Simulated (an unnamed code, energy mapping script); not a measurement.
# Spin model of EuS in the rock-salt structure from collinear orders, part 3 of 3

Wanted: the magnetic order of EuS in the rock-salt structure, its couplings and an estimate of its ordering temperature, by RPBE+U (6 eV).

RPBE with U = 6 eV on Eu f, ortho-atomic projectors; plane waves, U on orthogonalised atomic orbitals unless named otherwise, collinear spin, no spin–orbit coupling.

So far. Step 10 (Order 8: uncompensated ++−, cell D of 6 atoms): The run ends ferrimagnetic, 2.57 meV a magnetic atom above the parallel order of its cell. Step 11 (Parallel start in cell E (6 atoms)): The run ends ferromagnetic. For each magnetic atom its energy differs from the parallel run of the first cell by -0.07 meV, an error that one common reference would have brought in.

## Step 12: Order 10: uncompensated ++−, cell E of 6 atoms

This order reverses 5.33 of the 12 neighbours at 4.24 Å, 1.33 of the 6 neighbours at 6.00 Å and 16 of the 24 neighbours at 7.35 Å, counted for an average magnetic atom.

input.yaml

```yaml
crystal:
  lattice:
    - [0.0, 2.998857262, 2.998857262]
    - [0.0, 2.998857262, -2.998857262]
    - [-8.996571786, -2.998857262, 0.0]
  atoms:
    - { symbol: Eu, position: [0.0, 0.0, 0.0], spin: 7.0 }
    - { symbol: Eu, position: [0.333333333, 0.333333333, 0.666666667], spin: 7.0 }
    - { symbol: Eu, position: [0.666666667, 0.666666667, 0.333333333], spin: -7.0 }
    - { symbol: S, position: [0.833333333, 0.833333333, 0.666666667] }
    - { symbol: S, position: [0.166666667, 0.166666667, 0.333333333] }
    - { symbol: S, position: [0.5, 0.5, 0.0] }
magnetization:
  spin_polarized: true
kpoints:
  mp_grid: { grid: [6, 6, 6] }
hamiltonian:
  xc: rpbe
  hubbard:
    sites:
      - { species: Eu, l: f, u_eff: 6.0 }
      - { site: 0, l: f, u_eff: 6.0, starting_ns: [{ spin: up, occupation_matrix: eu1_major }, { spin: down, occupation_matrix: eu1_minor }] }
      - { site: 1, l: f, u_eff: 6.0, starting_ns: [{ spin: up, occupation_matrix: eu1_major }, { spin: down, occupation_matrix: eu1_minor }] }
      - { site: 2, l: f, u_eff: 6.0, starting_ns: [{ spin: up, occupation_matrix: eu1_minor }, { spin: down, occupation_matrix: eu1_major }] }
    projectors: ortho-atomic
    occupation_matrices:
      eu1_major:
        matrix:
          - [0.993, 0.0, 0.0, 0.0, 0.0, 0.0, 0.0]
          - [0.0, 0.994, 0.0, 0.0, 0.0, 0.001, 0.0]
          - [0.0, 0.0, 0.994, 0.0, 0.0, 0.0, -0.001]
          - [0.0, 0.0, 0.0, 0.995, 0.0, 0.0, 0.0]
          - [0.0, 0.0, 0.0, 0.0, 0.996, 0.0, 0.0]
          - [0.0, 0.001, 0.0, 0.0, 0.0, 0.994, 0.0]
          - [0.0, 0.0, -0.001, 0.0, 0.0, 0.0, 0.994]
      eu1_minor:
        matrix:
          - [0.003, 0.0, 0.0, 0.0, 0.0, 0.0, 0.0]
          - [0.0, 0.002, 0.0, 0.0, 0.0, -0.001, 0.0]
          - [0.0, 0.0, 0.002, 0.0, 0.0, 0.0, 0.001]
          - [0.0, 0.0, 0.0, 0.001, 0.0, 0.0, 0.0]
          - [0.0, 0.0, 0.0, 0.0, 0.001, 0.0, 0.0]
          - [0.0, -0.001, 0.0, 0.0, 0.0, 0.002, 0.0]
          - [0.0, 0.0, 0.001, 0.0, 0.0, 0.0, 0.002]
scf:
  occupations: { method: fermi_dirac, width: 0.05 }
output:
  eigenvalues: true
```

The run is started by

```bash
dft run input.yaml --threads 4 --pin off --max-ram 8192MiB --backend cpu --events-out ev --progress --plain --runs-dir out
```

Numbers of over 12 decimals in the logs are rounded to 6 here.

The log of the run:

```text
[...]
Crystal: 6 atoms, lattice volume = 161.815 Å³
Basis set: ecut = 420 eV, 3159 PW (Γ)
Bands: 54, of which v1, the nominal top of the filled ones, is band 35 counted from 1 (34 counted from 0)
Symmetry: 8 space group operations
k-points: 46 of 216
[...]
Starting moments: Σ|m| = 21 μB on 3 of 6 sites
[...]
k-point 0 ↑: bands = [... 31 lower, 8.0214, 8.0214, 8.4818, 8.4818, 8.6596, 8.7308, 8.7308, 10.0735, ... 15 higher]
  k-point 1 ↑: bands = [... 31 lower, 8.0160, 8.0160, 8.4858, 8.4858, 8.5183, 8.7074, 8.7074, 9.9893, ... 15 higher]
  k-point 2 ↑: bands = [... 31 lower, 8.0020, 8.0020, 8.2968, 8.4959, 8.4959, 8.6598, 8.6598, 9.8886, ... 15 higher]
  k-point 45 ↓: bands = [... 31 lower, 10.0690, 11.1529, 11.6031, 13.7622, 13.8400, 14.0177, 14.0650, 14.2326, ... 15 higher]
Occupation matrices written to <dir>
[key lines of the parts left out:]
SCF converged after 17 iterations
Magnetization: 7.0000 μB (38.0000 up, 31.0000 down)
Free energy (F): -29060.548494 eV
Fermi energy:    9.309792 eV
```

Wall time 33 s (4 threads of Arm Neoverse V1, shared host); peak memory 1 GiB; 2.1 min of CPU time.

The run ends ferrimagnetic, 4.13 meV a magnetic atom above the parallel order of its cell.

## Step 13: Mapping onto a Heisenberg model

Each energy difference is a sum of couplings weighted by the pairs that the order reverses. A few near shells are fitted to the differences by least squares. Energies are those extrapolated to zero occupation width, not the free energies F.

Energies from the parallel order of the same cell:

```csv
order,atoms,energy (meV a magnetic atom),moments (μB),moments kept as typed,"opposed neighbours at 4.24, 6.00, 7.35 Å"
parallel in cell A,4,0.00,6.89,yes,"0, 0, 0"
compensated +− in cell A,4,6.45,6.88,yes,"8, 0, 16"
parallel in cell B,4,0.00,6.89,yes,"0, 0, 0"
compensated +− in cell B,4,3.79,6.89,yes,"6, 6, 12"
parallel in cell C,6,0.00,6.89,yes,"0, 0, 0"
uncompensated ++− in cell C,6,4.96,6.88,yes,"6.67, 2.67, 8"
parallel in cell D,6,0.00,6.89,yes,"0, 0, 0"
uncompensated ++− in cell D,6,2.57,6.89,yes,"4, 4, 12"
parallel in cell E,6,0.00,6.89,yes,"0, 0, 0"
uncompensated ++− in cell E,6,4.13,6.88,yes,"5.33, 1.33, 16"
```

The Heisenberg fit (each pair counts twice, positive J is ferromagnetic):

```csv
pair,distance (Å),neighbours,J (meV)
Eu–Eu,4.24,12,0.402
Eu–Eu,6.00,6,-0.0865
Eu–Eu,7.35,24,0.00141
```

Adding the shell at 8.48 Å gives 0.40, -0.087, 0.0012 and 0.0045 meV and a mean-field temperature of 33.8 K.

In mean field these couplings order at 33.6 K, at q = 0 (the pattern repeats with the chemical cell).

## Step 14: Ordering temperature by Monte Carlo

Mean field ignores fluctuations and overstates the ordering temperature, so the model is also sampled. The heat capacity peaks where order sets in.

Classical unit spins with these couplings on 8×8×8 copies of a cell that holds the lowest order (512 spins), heat-bath sweeps, cooled from random directions, 1009 sweeps to settle and 3027 measured at each temperature, averaged over 4 runs.

```csv
T (K),order along the lowest pattern,net moment,heat capacity (k_B a spin)
4.03,0.95,0.95,1.02
6.89,0.91,0.91,1.08
11.2,0.84,0.84,1.16
14.0,0.79,0.79,1.29
16.9,0.73,0.73,1.35
21.2,0.61,0.61,1.76
24.0,0.48,0.48,2.02
26.9,0.28,0.28,1.68
29.8,0.16,0.16,0.68
34.1,0.11,0.11,0.35
36.9,0.09,0.09,0.27
```

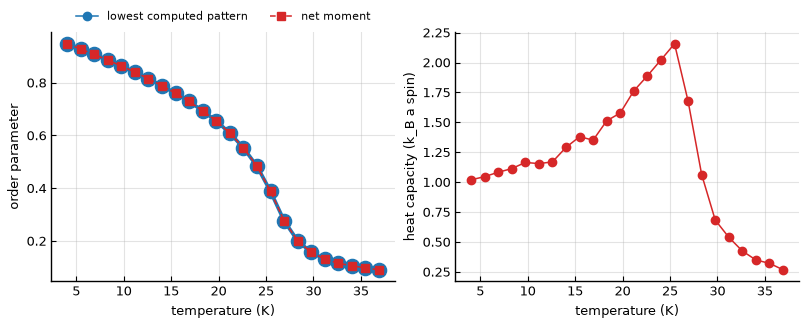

Order parameter and heat capacity against temperature.

The smoothed heat capacity peaks at 24.6 K.

## Step 15: Comparison

The first set of orders, under PBE+U (6 eV), took 16 min of CPU time summed over its finished orders (seed run apart), these 16 min.

```csv
quantity,this set,first set
"J at 4.24 Å, meV",0.402,0.382
"J at 6.00 Å, meV",-0.0865,-0.0909
"J at 7.35 Å, meV",0.00141,3.5e-4
"ordering temperature, mean field, K",33.6,31.3
"heat-capacity peak, Monte Carlo, K",24.6,22.9
```

The coupling that led in the first set goes from 0.382 to 0.402 meV.

## Step 16: Results

| Quantity | Value |
| --- | --- |
| lowest order tried | parallel |
| largest fitted value, Eu–Eu at 4.24 Å | 0.402 meV |
| ordering temperature, mean field | 33.6 K |
| heat-capacity peak, Monte Carlo | 24.6 K |

What this shows: Of the orders tried, EuS in the rock-salt structure prefers parallel moments under RPBE+U (6 eV), and the heat capacity of the fitted model peaks near 25 K (Monte Carlo, classical spins). The coupling at 4.24 Å is 1.1 times that of the first set, at 0.97 times the CPU time. The largest fitted coupling is the Eu–Eu pair at 4.24 Å, ferromagnetic at 0.40 meV, across a ligand at about 90°. The orders also reverse pairs at 8.48 Å, which are not fitted, so the fitted values hold their part too. With 5 differences for 3 couplings the fit misses by 0.035 meV at most, a small part of the spread. Moments change by under 0.1 % against the parallel run of the same cell, so their size stays put. Monte Carlo puts the peak at 0.73 of the mean-field temperature, since mean field leaves out fluctuations. In tests on simple cubic and body-centred models such peaks lay 5 to 6 % under the bulk value. The parallel order holds 7 μB a magnetic atom, spin 3.5; the common factor (S+1)/S would raise the classical 24.6 K to 31.6 K, a correction that often overshoots. The classical value and the one scaled by (S+1)/S differ by a factor of 1.3, so closeness of either to the measured temperature is partly a matter of convention. The cell was built from a prototype and relaxed; a distortion that needs a larger cell, or another structure that the compound may prefer, is not captured.

1 further run of the session is left out of this account and of its counts and ranges: runs hit by known faults of a program or its files, repeats, responses too ill-conditioned to give a U, cells squeezed past sense, harmless faults, or fits whose shells could not be counted again from the structure.

Calculation against experiment:

| quantity | measured | PBE (U 6 eV) | RPBE+U (6 eV), Monte Carlo | RPBE+U (6 eV), Monte Carlo × (S+1)/S |
| --- | --- | --- | --- | --- |
| lattice constant a (Å) | 5.9691 | 5.998 (+0.5 %) | - | - |
| ordering temperature (spin model) (K) | 16.6 | - | 24.6 (+48.2 %) | 31.6 (+90.5 %) |

Measured values from pmc:9457925 (2022) and arxiv:0809.2529 (2008).

How well it matches: The lattice constant a is off by +0.5 %. The ordering temperature is off by +48.2 % at RPBE+U (6 eV), Monte Carlo: a clear miss. The grades are ours: good and fair within 0.7 and 1.5 % for the lattice constant a. For lattice constants the calculation has a static lattice, without zero-point motion or thermal expansion.

[Logs and program files are shortened in this print: banners, set-up blocks, solver, clock and traceback lines can be left out without a mark of their own.]

[Logs are printed without paths, hosts, clocks, repeated set-up lines and the standing remarks that a program may print on its own settings, such as how far it seeks lower states.]

[Hosts, paths, dates, database ids (printed as entryN), source tags and the programs' standing remarks are cut or masked in the printed files.]

[Where a cell is said to come from a database of computed structures, the database is the Materials Project.]
